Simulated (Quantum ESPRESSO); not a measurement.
**Collinear magnetic orders of CrSBr with Quantum ESPRESSO**

Aim: find out which collinear order of CrSBr costs least.

Calculated with Quantum ESPRESSO 7.5; LDA; plane waves with GBRV 1.5 LDA potentials, no spin-orbit coupling.

Experimental background.

“Dynamic Magnetic Crossover at the Origin of the Hidden-Order in van der Waals Antiferromagnet CrSBr” (2022, arxiv:2203.11785) reports for CrSBr, orthorhombic FeOCl-type, by neutron powder diffraction, Rietveld (ground CVT-grown single crystals, 1.8 K): moment (ordered moment per Cr) 3.09 ± 0.01 μB.

**1. The starting structure**

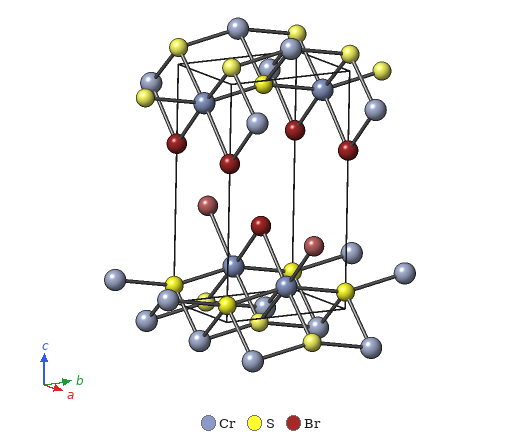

The starting structure, seen slightly off an axis (chromium light blue, sulfur yellow, bromine red). Some periodic images of atoms are drawn too.

Coordinates:

```cif
data_structure
_symmetry_space_group_name_H-M 'Pmmn:1'
_symmetry_Int_Tables_number 59
_cell_length_a 3.5405
_cell_length_b 4.7555
_cell_length_c 8.3940
_cell_angle_alpha 90.000
_cell_angle_beta 90.000
_cell_angle_gamma 90.000
_cell_volume 141.33
loop_
_atom_site_label
_atom_site_type_symbol
_atom_site_symmetry_multiplicity
_atom_site_Wyckoff_symbol
_atom_site_fract_x
_atom_site_fract_y
_atom_site_fract_z
_atom_site_occupancy
Cr1 Cr 2 b 0.50000 0.00000 0.87874 1
S1 S 2 a 0.50000 0.50000 0.92950 1
Br1 Br 2 a 0.00000 0.00000 0.66596 1
```

The cell comes from Materials Project 2023-11-01, a database of computed structures, and need not be the stable phase.

**2. Run 1, typed as ferro ++**

The signs are those of the starting moments on the seeded atoms, the atoms that are given a moment.

pw.in

```
&CONTROL
  calculation = 'scf'
  prefix = 'pwscf'
  outdir = './tmp'
  pseudo_dir = './pseudo'
  disk_io = 'nowf'
/
&SYSTEM
  ibrav = 0
  celldm(1) = 8
  nat = 6
  ntyp = 3
  ecutwfc = 40
  ecutrho = 280
  nbnd = 40
  occupations = 'smearing'
  smearing = 'fd'
  degauss = 0.00367493
  nspin = 2
  starting_magnetization(1) = 0.2143
  starting_magnetization(2) = 0
  starting_magnetization(3) = 0
/
&ELECTRONS
  conv_thr = 1.2d-08
  electron_maxstep = 150
  mixing_beta = 0.3
/
ATOMIC_SPECIES
Cr     51.9961 cr_lda_v1.5.uspp.F.UPF
S      32.0600 s_lda_v1.4.uspp.F.UPF
Br     79.9040 br_lda_v1.4.uspp.F.UPF
CELL_PARAMETERS alat
   0.8363115576062    0.0000000000000    0.0000000000000
   0.0000000000000    1.1233174237334    0.0000000000000
   0.0000000000000    0.0000000000000    1.9828051400013
ATOMIC_POSITIONS crystal
Cr      0.5000000000    0.0000000000    0.8787434000
Cr      0.0000000000    0.5000000000    0.1212566000
S       0.5000000000    0.5000000000    0.9295014300
S       0.0000000000    0.0000000000    0.0704985700
Br      0.0000000000    0.0000000000    0.6659578600
Br      0.5000000000    0.5000000000    0.3340421400
K_POINTS automatic
6 6 6 0 0 0
```

Command:

```bash
$ OMP_NUM_THREADS=1 mpirun -n 4 pw.x -nk 4 -in pw.in > pw.out
```

The log of the run:

```text
Program PWSCF v.7.5 starts

     Message from routine setup:
     using ibrav=0 with symmetry is DISCOURAGED, use correct ibrav instead

     K-points division:     npool     =       4
     Subspace diagonalization in iterative solution of the eigenvalue problem:

     G-vector sticks info
     --------------------
     sticks:   dense  smooth     PW     G-vecs:    dense   smooth      PW
     Sum        1329     771    233                75421    32697    5423

     Using Slab Decomposition

     bravais-lattice index     =            0
     lattice parameter (alat)  =       8.0000  a.u.
     unit-cell volume          =     953.7193 (a.u.)^3
     number of atoms/cell      =            6
     number of atomic types    =            3
     number of electrons       =        54.00
     number of Kohn-Sham states=           40
     kinetic-energy cutoff     =      40.0000  Ry
     charge density cutoff     =     280.0000  Ry
     scf convergence threshold =      1.2E-08
     mixing beta               =       0.3000
     number of iterations used =            8  plain     mixing
     Exchange-correlation=  SLA  PZ   NOGX NOGC
                           (   1   1   0   0   0   0   0)

     celldm(1)=   8.000000  celldm(2)=   0.000000  celldm(3)=   0.000000
     celldm(4)=   0.000000  celldm(5)=   0.000000  celldm(6)=   0.000000

     crystal axes: (cart. coord. in units of alat)
               a(1) = (   0.836312   0.000000   0.000000 )
               a(2) = (   0.000000   1.123317   0.000000 )
               a(3) = (   0.000000   0.000000   1.982805 )

     reciprocal axes: (cart. coord. in units 2 pi/alat)
               b(1) = (  1.195727  0.000000  0.000000 )
               b(2) = (  0.000000  0.890220  0.000000 )
               b(3) = (  0.000000  0.000000  0.504336 )

     PseudoPot. # 1 for Cr read from file:
     cr_lda_v1.5.uspp.F.UPF
     Pseudo is Ultrasoft + core correction, Zval = 14.0
     Generated by new atomic code, or converted to UPF format
     Using radial grid of  857 points,  6 beta functions with:
                l(1) =   0
                l(2) =   0
                l(3) =   1
                l(4) =   1
                l(5) =   2
                l(6) =   2
     Q(r) pseudized with  8 coefficients,  rinner =    0.950   0.950   0.950
                                                       0.950   0.950

     PseudoPot. # 2 for S  read from file:
     s_lda_v1.4.uspp.F.UPF
     Pseudo is Ultrasoft + core correction, Zval =  6.0
     Generated by new atomic code, or converted to UPF format
     Using radial grid of  907 points,  6 beta functions with:
                l(1) =   0
                l(2) =   0
                l(3) =   1
                l(4) =   1
                l(5) =   2
                l(6) =   2
     Q(r) pseudized with  8 coefficients,  rinner =    1.300   1.300   1.300
                                                       1.300   1.300

     PseudoPot. # 3 for Br read from file:
     br_lda_v1.4.uspp.F.UPF
     Pseudo is Ultrasoft + core correction, Zval =  7.0
     Generated by new atomic code, or converted to UPF format
     Using radial grid of  879 points,  6 beta functions with:
                l(1) =   0
                l(2) =   0
                l(3) =   1
                l(4) =   1
                l(5) =   2
                l(6) =   2
     Q(r) pseudized with  8 coefficients,  rinner =    1.100   1.100   1.100
                                                       1.100   1.100

     atomic species   valence    mass     pseudopotential
     Cr               14.00    51.99610     Cr( 1.00)
     S                 6.00    32.06000     S ( 1.00)
     Br                7.00    79.90400     Br( 1.00)

     Starting magnetic structure
     atomic species   magnetization
     Cr              0.214
     S               0.000
     Br              0.000

      8 Sym. Ops., with inversion, found ( 4 have fractional translation)

   Cartesian axes

     site n.     atom                  positions (alat units)
         1        Cr     tau(   1) = (   0.4181558   0.0000000   1.7423769  )
         2        Cr     tau(   2) = (   0.0000000   0.5616587   0.2404282  )
         3        S      tau(   3) = (   0.4181558   0.5616587   1.8430202  )
         4        S      tau(   4) = (   0.0000000   0.0000000   0.1397849  )
         5        Br     tau(   5) = (   0.0000000   0.0000000   1.3204647  )
         6        Br     tau(   6) = (   0.4181558   0.5616587   0.6623405  )

     number of k points=    64  Fermi-Dirac smearing, width (Ry)=  0.0037
                       cart. coord. in units 2pi/alat
        k(    1) = (   0.0000000   0.0000000   0.0000000), wk =   0.0046296
        k(    2) = (   0.0000000   0.0000000   0.0840560), wk =   0.0092593
        k(    3) = (   0.0000000   0.0000000   0.1681120), wk =   0.0092593
        k(    4) = (   0.0000000   0.0000000  -0.2521680), wk =   0.0046296
        k(    5) = (   0.0000000   0.1483701   0.0000000), wk =   0.0092593
        [... 59 further k-points ...]

     Dense  grid:    75421 G-vectors     FFT dimensions: (  36,  48,  90)

     Smooth grid:    32697 G-vectors     FFT dimensions: (  30,  40,  64)

     Check: negative core charge=   -0.000003
     Generating pointlists ...
     new r_m :   0.2331 (alat units)  1.8651 (a.u.) for type    1
     new r_m :   0.2331 (alat units)  1.8651 (a.u.) for type    2
     new r_m :   0.2450 (alat units)  1.9603 (a.u.) for type    3

     Initial potential from superposition of free atoms

     starting charge      51.9999, renormalised to      54.0000

     negative rho (up, down):  1.770E-03 1.140E-03
     Starting wfcs are   36 randomized atomic wfcs +    4 random wfcs

     Self-consistent Calculation

     iteration #  1     ecut=    40.00 Ry     beta= 0.30
     Davidson diagonalization with overlap
     ethr =  1.00E-02,  avg # of iterations =  5.4

     negative rho (up, down):  1.007E-03 2.036E-03

     total energy              =    -492.28914714 Ry
     estimated scf accuracy    <       1.22866793 Ry

     total magnetization       =     5.91 Bohr mag/cell
     absolute magnetization    =     6.10 Bohr mag/cell

     iteration #  2     ecut=    40.00 Ry     beta= 0.30
     Davidson diagonalization with overlap
     ethr =  2.28E-03,  avg # of iterations =  2.3

     negative rho (up, down):  2.918E-04 2.477E-03

     total energy              =    -492.51260613 Ry
     estimated scf accuracy    <       0.16195193 Ry

     total magnetization       =     6.00 Bohr mag/cell
     absolute magnetization    =     6.49 Bohr mag/cell

     iteration #  3     ecut=    40.00 Ry     beta= 0.30
     Davidson diagonalization with overlap
     ethr =  3.00E-04,  avg # of iterations =  5.5

     negative rho (up, down):  0.000E+00 2.951E-03

     total energy              =    -492.53409086 Ry
     estimated scf accuracy    <       0.04956009 Ry

     total magnetization       =     6.00 Bohr mag/cell
     absolute magnetization    =     6.43 Bohr mag/cell

     [... further iterations left out ...]

     iteration #  9     ecut=    40.00 Ry     beta= 0.30
     Davidson diagonalization with overlap
     ethr =  6.73E-09,  avg # of iterations =  4.4

     negative rho (up, down):  0.000E+00 4.851E-03

     total energy              =    -492.54512674 Ry
     estimated scf accuracy    <       0.00000045 Ry

     total magnetization       =     6.00 Bohr mag/cell
     absolute magnetization    =     6.57 Bohr mag/cell

     iteration # 10     ecut=    40.00 Ry     beta= 0.30
     Davidson diagonalization with overlap
     ethr =  8.35E-10,  avg # of iterations =  2.3

     negative rho (up, down):  0.000E+00 4.852E-03

     total energy              =    -492.54512690 Ry
     estimated scf accuracy    <       0.00000007 Ry

     total magnetization       =     6.00 Bohr mag/cell
     absolute magnetization    =     6.57 Bohr mag/cell

     iteration # 11     ecut=    40.00 Ry     beta= 0.30
     Davidson diagonalization with overlap
     ethr =  1.21E-10,  avg # of iterations =  3.8

     negative rho (up, down):  0.000E+00 4.852E-03

     total energy              =    -492.54512695 Ry
     estimated scf accuracy    <       0.00000001 Ry

     total magnetization       =     6.00 Bohr mag/cell
     absolute magnetization    =     6.57 Bohr mag/cell

     iteration # 12     ecut=    40.00 Ry     beta= 0.30
     Davidson diagonalization with overlap
     ethr =  2.67E-11,  avg # of iterations =  2.7

     negative rho (up, down):  0.000E+00 4.852E-03

     Magnetic moment per site  (integrated on atomic sphere of radius R)
     atom   1 (R=0.233)  charge= 11.8652  magn=  2.6964
     atom   2 (R=0.233)  charge= 11.8652  magn=  2.6964
     atom   3 (R=0.233)  charge=  4.0788  magn= -0.0916
     atom   4 (R=0.233)  charge=  4.0788  magn= -0.0916
     atom   5 (R=0.245)  charge=  4.7424  magn=  0.0148
     atom   6 (R=0.245)  charge=  4.7424  magn=  0.0148

     End of self-consistent calculation

     Number of k-points >= 100: set verbosity='high' to print the bands.

     the Fermi energy is     5.4993 ev

!    total energy              =    -492.54512696 Ry
     estimated scf accuracy    <          2.8E-09 Ry
     smearing contrib. (-TS)   =      -0.00021391 Ry
     internal energy E=F+TS    =    -492.54491305 Ry

     The total energy is F=E-TS. E is the sum of the following terms:
     one-electron contribution =    -396.89554882 Ry
     hartree contribution      =     213.58141632 Ry
     xc contribution           =    -112.89748630 Ry
     ewald contribution        =    -196.33329426 Ry

     total magnetization       =     6.00 Bohr mag/cell
     absolute magnetization    =     6.57 Bohr mag/cell

     convergence has been achieved in  12 iterations

=------------------------------------------------------------------------------=
   JOB DONE.
=------------------------------------------------------------------------------=
```

Run time: 94 s. Hardware: 4 MPI ranks of Arm Neoverse V2, shared host; peak memory 1 GiB; 6.3 min of CPU time.

Spin moment in the atom's sphere by atom:

```
atom  spin moment in the atom's sphere (μB)
 Cr1                                   2.70
 Cr2                                   2.70
  S3                                  -0.09
  S4                                  -0.09
 Br5                                   0.01
 Br6                                   0.01
```

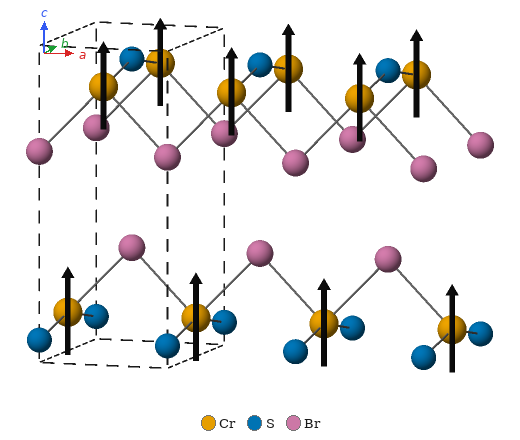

Spin moment in the atom's sphere as arrows, the longest 2.70 μB. Up and down stand for the sign. Arrows give size and sign along the axis of quantisation, drawn up and down the page. 3×1×1 cells are drawn. Some periodic images of atoms are drawn too.

This step gave:

| Property | Result |
| --- | --- |
| smearing term TS | 0.002910 eV |
| magnetization | 6 μB |
| absolute magnetization | 6.57 μB |
| final state | ferromagnetic |

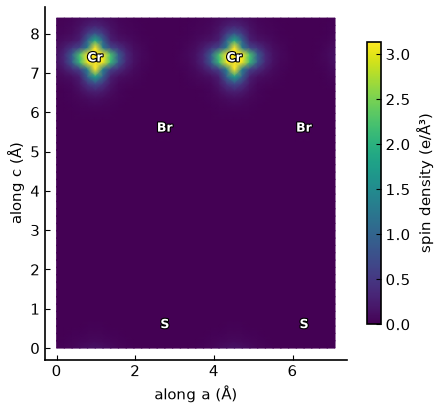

Spin density in the ac plane at fractional y = 0.000, with atoms of Cr and S and Br within 0.2 Å of it. The map starts off the cell's origin, so that atoms lie inside it.

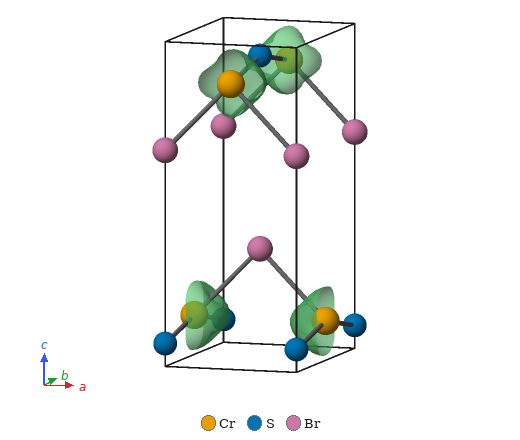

Surface of spin density = 0.24 e/Å³, which holds about 70 % of the integral of its size.

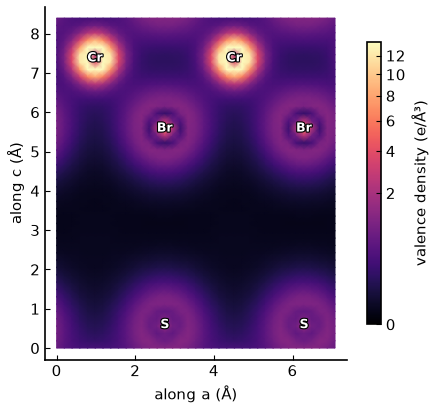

Valence density in the ac plane at fractional y = 0.000, with atoms of Cr and S and Br within 0.2 Å of it. It is the smooth field of the valence electrons, not physical close to the nuclei. The map starts off the cell's origin, so that atoms lie inside it. The colour scale is stretched toward low values.

[end of part 1 of 2]

[Logs and program files are shortened in this print: banners, set-up blocks, solver, clock and traceback lines can be left out without a mark of their own.]

[Logs are printed without paths, hosts, clocks, repeated set-up lines and the standing remarks that a program may print on its own settings, such as how far it seeks lower states.]

[Hosts, paths, dates, database ids (printed as entryN), source tags and the programs' standing remarks are cut or masked in the printed files.]

[Where a cell is said to come from a database of computed structures, the database is the Materials Project.]
